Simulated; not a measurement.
# Zone-centre vibrations of CuCl

Nantokite (CuCl), cubic, space group F4̄3m (No. 216), with a = 5.424 Å. The modes were computed with PBE by linear response, at the computed lattice constants. Each line is drawn with a width of 6 cm⁻¹, chosen for the plot; the lines are those of transverse modes, and the longitudinal ones of polar modes lie higher.

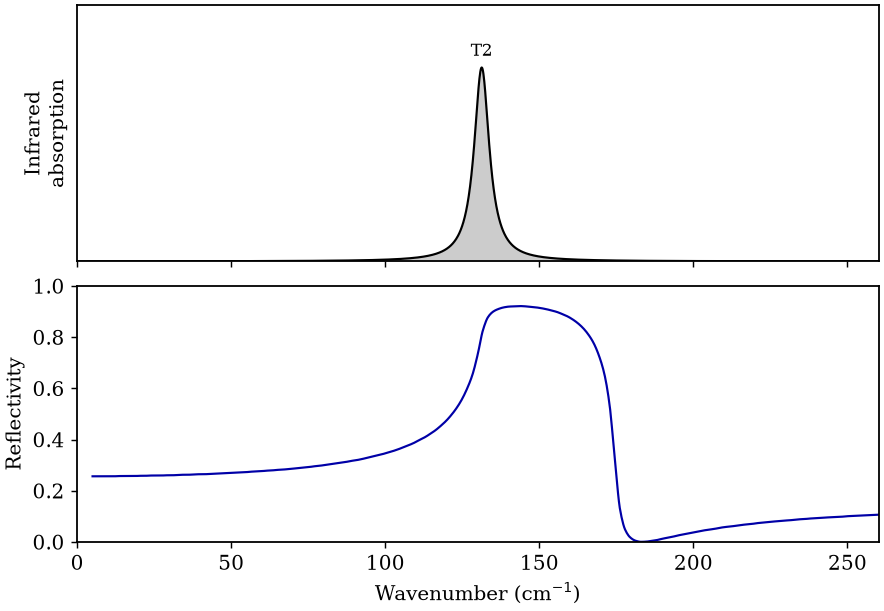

With two atoms in the primitive cell there are 3 optical modes. The two transverse ones lie at 131.3 cm⁻¹; the longitudinal one is lifted by its electric field. The vibrations raise the dielectric constant from 5.27 (electrons alone) to 9.33. By the Lyddane–Sachs–Teller relation the longitudinal partner of the single infrared mode then lies at 175 cm⁻¹. More than 80 % of the light is reflected from about 130 to 165 cm⁻¹: the reststrahlen band. The reflectivity treats each mode as an oscillator whose damping is assumed to be 2 % of its frequency.

The run (DFPT phonons, PBE, CuCl, 2 atoms, k-mesh 10×10×10, cutoff 420 eV) took 26 s on 4 threads of Arm Neoverse V1, shared host.
